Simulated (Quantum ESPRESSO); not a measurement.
**Magnetic state of CrTe from several starts**

Wanted: the moments of CrTe and the energy of each order that was tried.

Method: PBEsol with U = 3.5 eV on Cr d (ortho-atomic projectors); plane waves with GBRV 1.5 PBEsol potentials, no spin-orbit coupling, in Quantum ESPRESSO 7.5.

### 1. Starting point

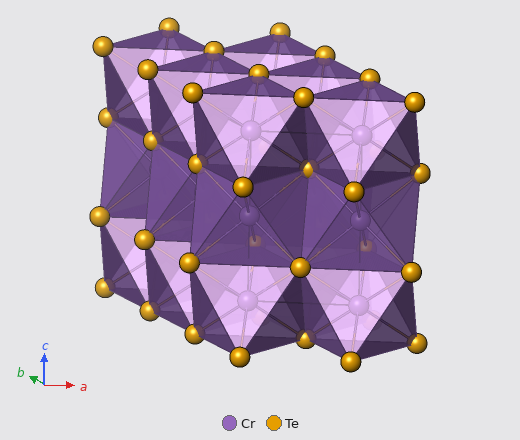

The starting structure, seen slightly off an axis (chromium purple, tellurium orange). 1×2×1 cells are drawn. Some periodic images of atoms are drawn too.

The cell comes from the Crystallography Open Database.

### 2. Run 1, typed as ferro ++

The signs are those of the starting moments on the seeded atoms, the atoms that are given a moment.

pw.in

```
&CONTROL
  calculation = 'scf'
  prefix = 'pwscf'
  outdir = './tmp'
  pseudo_dir = './pseudo'
  disk_io = 'nowf'
/
&SYSTEM
  ibrav = 0
  nat = 4
  ntyp = 2
  ecutwfc = 40
  ecutrho = 280
  nbnd = 31
  occupations = 'smearing'
  smearing = 'fd'
  degauss = 0.00367493
  nspin = 2
  starting_magnetization(1) = 0.2143
  starting_magnetization(2) = 0
/
&ELECTRONS
  conv_thr = 8d-09
  electron_maxstep = 150
  mixing_beta = 0.3
/
ATOMIC_SPECIES
Cr     51.9961 cr_pbesol_v1.5.uspp.F.UPF
Te    127.6000 te_pbesol_v1.uspp.F.UPF
CELL_PARAMETERS angstrom
   3.9810000000    0.0000000000    0.0000000000
  -1.9905000000    3.4476471325    0.0000000000
   0.0000000000    0.0000000000    6.2110000000
ATOMIC_POSITIONS crystal
Cr      0.0000000000    0.0000000000    0.0000000000
Cr      0.0000000000    0.0000000000    0.5000000000
Te      0.3333333333    0.6666666667    0.2500000000
Te      0.6666666667    0.3333333333    0.7500000000
K_POINTS automatic
6 6 6 0 0 0
HUBBARD {ortho-atomic}
U Cr-3d 3.5000
```

Command:

```console
OMP_NUM_THREADS=1 mpirun -n 4 pw.x -nk 4 -in pw.in > pw.out
```

What it wrote:

```text
Program PWSCF v.7.5 starts

     Message from routine setup:
     using ibrav=0 with symmetry is DISCOURAGED, use correct ibrav instead

     K-points division:     npool     =       4
     Subspace diagonalization in iterative solution of the eigenvalue problem:

     G-vector sticks info
     --------------------
     sticks:   dense  smooth     PW     G-vecs:    dense   smooth      PW
     Sum        1099     637    187                45405    19643    3283

     Using Slab Decomposition

     bravais-lattice index     =            0
     lattice parameter (alat)  =       7.5230  a.u.
     unit-cell volume          =     575.2718 (a.u.)^3
     number of atoms/cell      =            4
     number of atomic types    =            2
     number of electrons       =        40.00
     number of Kohn-Sham states=           31
     kinetic-energy cutoff     =      40.0000  Ry
     charge density cutoff     =     280.0000  Ry
     scf convergence threshold =      8.0E-09
     mixing beta               =       0.3000
     number of iterations used =            8  plain     mixing
     Exchange-correlation= SLA  PW   PSX  PSC
                           (   1   4  10   8   0   0   0)
     Hubbard projectors: ortho-atomic
     Hubbard parameters of DFT+U (Dudarev formulation) in eV:
     U(Cr-3d) =  3.5000

     Internal variables: lda_plus_u =T, lda_plus_u_kind = 0

     Internal variables: orbital_resolved =F, hub_pot_fix =F, apply_U = F

     celldm(1)=   7.523000  celldm(2)=   0.000000  celldm(3)=   0.000000
     celldm(4)=   0.000000  celldm(5)=   0.000000  celldm(6)=   0.000000

     crystal axes: (cart. coord. in units of alat)
               a(1) = (   1.000000   0.000000   0.000000 )
               a(2) = (  -0.500000   0.866025   0.000000 )
               a(3) = (   0.000000   0.000000   1.560161 )

     reciprocal axes: (cart. coord. in units 2 pi/alat)
               b(1) = (  1.000000  0.577350 -0.000000 )
               b(2) = (  0.000000  1.154701  0.000000 )
               b(3) = (  0.000000 -0.000000  0.640960 )

     PseudoPot. # 1 for Cr read from file:
     cr_pbesol_v1.5.uspp.F.UPF
     Pseudo is Ultrasoft + core correction, Zval = 14.0
     Generated by new atomic code, or converted to UPF format
     Using radial grid of  857 points,  6 beta functions with:
                l(1) =   0
                l(2) =   0
                l(3) =   1
                l(4) =   1
                l(5) =   2
                l(6) =   2
     Q(r) pseudized with  8 coefficients,  rinner =    0.950   0.950   0.950
                                                       0.950   0.950

     PseudoPot. # 2 for Te read from file:
     te_pbesol_v1.uspp.F.UPF
     Pseudo is Ultrasoft + core correction, Zval =  6.0
     Generated by new atomic code, or converted to UPF format
     Using radial grid of  891 points,  5 beta functions with:
                l(1) =   0
                l(2) =   0
                l(3) =   1
                l(4) =   1
                l(5) =   2
     Q(r) pseudized with  6 coefficients,  rinner =    1.800   1.800   1.800
                                                       1.800   1.800

     atomic species   valence    mass     pseudopotential
     Cr               14.00    51.99610     Cr( 1.00)
     Te                6.00   127.60000     Te( 1.00)

     Starting magnetic structure
     atomic species   magnetization
     Cr              0.214
     Te              0.000

     24 Sym. Ops., with inversion, found (12 have fractional translation)

   Cartesian axes

     site n.     atom                  positions (alat units)
         1        Cr     tau(   1) = (   0.0000000   0.0000000   0.0000000  )
         2        Cr     tau(   2) = (   0.0000000   0.0000000   0.7800804  )
         3        Te     tau(   3) = (  -0.0000000   0.5773503   0.3900402  )
         4        Te     tau(   4) = (   0.5000000   0.2886751   1.1701206  )

     number of k points=    28  Fermi-Dirac smearing, width (Ry)=  0.0037
                       cart. coord. in units 2pi/alat
        k(    1) = (   0.0000000   0.0000000   0.0000000), wk =   0.0046296
        k(    2) = (   0.0000000   0.0000000   0.1068266), wk =   0.0092593
        k(    3) = (   0.0000000   0.0000000   0.2136532), wk =   0.0092593
        k(    4) = (   0.0000000   0.0000000  -0.3204798), wk =   0.0046296
        k(    5) = (   0.0000000   0.1924501   0.0000000), wk =   0.0277778
        [... 23 further k-points ...]

     Dense  grid:    45405 G-vectors     FFT dimensions: (  45,  45,  64)

     Smooth grid:    19643 G-vectors     FFT dimensions: (  32,  32,  48)

     Check: negative core charge=   -0.000002
     Generating pointlists ...
     new r_m :   0.2874 (alat units)  2.1622 (a.u.) for type    1
     new r_m :   0.2874 (alat units)  2.1622 (a.u.) for type    2

     Initial potential from superposition of free atoms

     starting charge      37.9996, renormalised to      40.0000

     negative rho (up, down):  1.645E-03 1.061E-03

     STARTING HUBBARD OCCUPATIONS:

     =================== HUBBARD OCCUPATIONS ===================
     ------------------------ ATOM    1 ------------------------
     Tr[ns(  1)] (up, down, total) =   3.40000  0.00000  3.40000
     Atomic magnetic moment for atom   1 =   3.40000
     [... lines left out ...]
     ------------------------ ATOM    2 ------------------------
     Tr[ns(  2)] (up, down, total) =   3.40000  0.00000  3.40000
     Atomic magnetic moment for atom   2 =   3.40000
     [... lines left out ...]
     Number of occupied Hubbard levels =    6.8000

     Atomic wfc used for Hubbard projectors are orthogonalized

     Starting wfcs are   28 randomized atomic wfcs +    3 random wfcs

     Self-consistent Calculation

     iteration #  1     ecut=    40.00 Ry     beta= 0.30
     Davidson diagonalization with overlap
     ethr =  1.00E-02,  avg # of iterations =  5.5

     =================== HUBBARD OCCUPATIONS ===================
     ------------------------ ATOM    1 ------------------------
     Tr[ns(  1)] (up, down, total) =   3.61516  0.29474  3.90990
     Atomic magnetic moment for atom   1 =   3.32042
     [... lines left out ...]
     ------------------------ ATOM    2 ------------------------
     Tr[ns(  2)] (up, down, total) =   3.61516  0.29474  3.90990
     Atomic magnetic moment for atom   2 =   3.32042
     [... lines left out ...]
     Number of occupied Hubbard levels =    7.8198

     negative rho (up, down):  1.176E-03 1.762E-03

     total energy              =    -402.88327179 Ry
     estimated scf accuracy    <       1.71295179 Ry

     total magnetization       =     7.05 Bohr mag/cell
     absolute magnetization    =     7.17 Bohr mag/cell

     iteration #  2     ecut=    40.00 Ry     beta= 0.30
     Davidson diagonalization with overlap
     ethr =  4.28E-03,  avg # of iterations =  2.7

     negative rho (up, down):  5.422E-04 2.107E-03

     total energy              =    -403.33863397 Ry
     estimated scf accuracy    <       0.34088562 Ry

     total magnetization       =     7.86 Bohr mag/cell
     absolute magnetization    =     8.51 Bohr mag/cell

     iteration #  3     ecut=    40.00 Ry     beta= 0.30
     Davidson diagonalization with overlap
     ethr =  8.52E-04,  avg # of iterations =  1.8

     negative rho (up, down):  0.000E+00 5.383E-03

     total energy              =    -403.39650307 Ry
     estimated scf accuracy    <       0.05964639 Ry

     total magnetization       =     7.93 Bohr mag/cell
     absolute magnetization    =     8.50 Bohr mag/cell

     [... further iterations left out ...]

     iteration #  9     ecut=    40.00 Ry     beta= 0.30
     Davidson diagonalization with overlap
     ethr =  4.46E-09,  avg # of iterations =  3.2

     negative rho (up, down):  0.000E+00 1.055E-02

     total energy              =    -403.41715624 Ry
     estimated scf accuracy    <       0.00000202 Ry

     total magnetization       =     8.00 Bohr mag/cell
     absolute magnetization    =     8.97 Bohr mag/cell

     iteration # 10     ecut=    40.00 Ry     beta= 0.30
     Davidson diagonalization with overlap
     ethr =  4.46E-09,  avg # of iterations =  2.0

     negative rho (up, down):  0.000E+00 1.055E-02

     total energy              =    -403.41715642 Ry
     estimated scf accuracy    <       0.00000014 Ry

     total magnetization       =     8.00 Bohr mag/cell
     absolute magnetization    =     8.97 Bohr mag/cell

     iteration # 11     ecut=    40.00 Ry     beta= 0.30
     Davidson diagonalization with overlap
     ethr =  3.43E-10,  avg # of iterations =  2.5

     negative rho (up, down):  0.000E+00 1.055E-02

     total energy              =    -403.41715648 Ry
     estimated scf accuracy    <       0.00000002 Ry

     total magnetization       =     8.00 Bohr mag/cell
     absolute magnetization    =     8.97 Bohr mag/cell

     iteration # 12     ecut=    40.00 Ry     beta= 0.30
     Davidson diagonalization with overlap
     ethr =  5.47E-11,  avg # of iterations =  2.2

     negative rho (up, down):  0.000E+00 1.055E-02

     Magnetic moment per site  (integrated on atomic sphere of radius R)
     atom   1 (R=0.287)  charge= 12.6395  magn=  3.8649
     atom   2 (R=0.287)  charge= 12.6395  magn=  3.8649
     atom   3 (R=0.287)  charge=  3.4532  magn= -0.1900
     atom   4 (R=0.287)  charge=  3.4532  magn= -0.1900

     End of self-consistent calculation

     =================== HUBBARD OCCUPATIONS ===================
     ------------------------ ATOM    1 ------------------------
     Tr[ns(  1)] (up, down, total) =   4.42547  0.24193  4.66740
     Atomic magnetic moment for atom   1 =   4.18353
     [... lines left out ...]
     ------------------------ ATOM    2 ------------------------
     Tr[ns(  2)] (up, down, total) =   4.42547  0.24193  4.66740
     Atomic magnetic moment for atom   2 =   4.18353
     [... lines left out ...]
     Number of occupied Hubbard levels =    9.3348

     [... lines left out ...]
     the Fermi energy is    10.8990 ev

!    total energy              =    -403.41715649 Ry
     estimated scf accuracy    <          3.8E-09 Ry
     smearing contrib. (-TS)   =      -0.00099099 Ry
     internal energy E=F+TS    =    -403.41616550 Ry

     The total energy is F=E-TS. E is the sum of the following terms:
     one-electron contribution =    -221.33608487 Ry
     hartree contribution      =     126.63400461 Ry
     xc contribution           =     -74.03643560 Ry
     ewald contribution        =    -234.85746225 Ry
     Hubbard energy            =       0.17981261 Ry

     total magnetization       =     8.00 Bohr mag/cell
     absolute magnetization    =     8.97 Bohr mag/cell

     convergence has been achieved in  12 iterations

=------------------------------------------------------------------------------=
   JOB DONE.
=------------------------------------------------------------------------------=
```

Wall time 20 s (4 MPI ranks of Arm Neoverse V2, shared host); peak memory 0.58 GiB; 80 s of CPU time.

Spin moment in the atom's sphere by atom:

```tsv
atom	spin moment in the atom's sphere (μB)
Cr1	3.86
Cr2	3.86
Te3	-0.19
Te4	-0.19
```

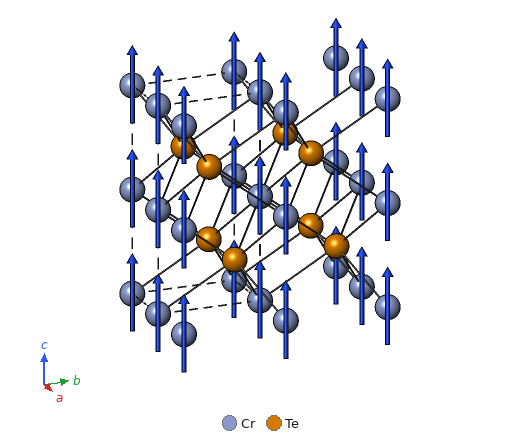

Spin moment in the atom's sphere as arrows, the longest 3.86 μB. Up and down stand for the sign. Arrows give size and sign along the axis of quantisation, drawn up and down the page. Bonds to atoms that aren't drawn are left out. 2×2×1 cells are drawn. Some periodic images of atoms are drawn too.

Read from the output:

* smearing term TS: 0.01348 eV
* magnetization: 8 μB
* absolute magnetization: 8.969 μB
* final state: ferromagnetic

(Continued in part 2 of 3.)

[Logs and program files are shortened in this print: banners, set-up blocks, solver, clock and traceback lines can be left out without a mark of their own.]

[Logs are printed without paths, hosts, clocks, repeated set-up lines and the standing remarks that a program may print on its own settings, such as how far it seeks lower states.]

[Hosts, paths, dates, database ids (printed as entryN), source tags and the programs' standing remarks are cut or masked in the printed files.]

[Where a cell is said to come from a database of computed structures, the database is the Materials Project.]
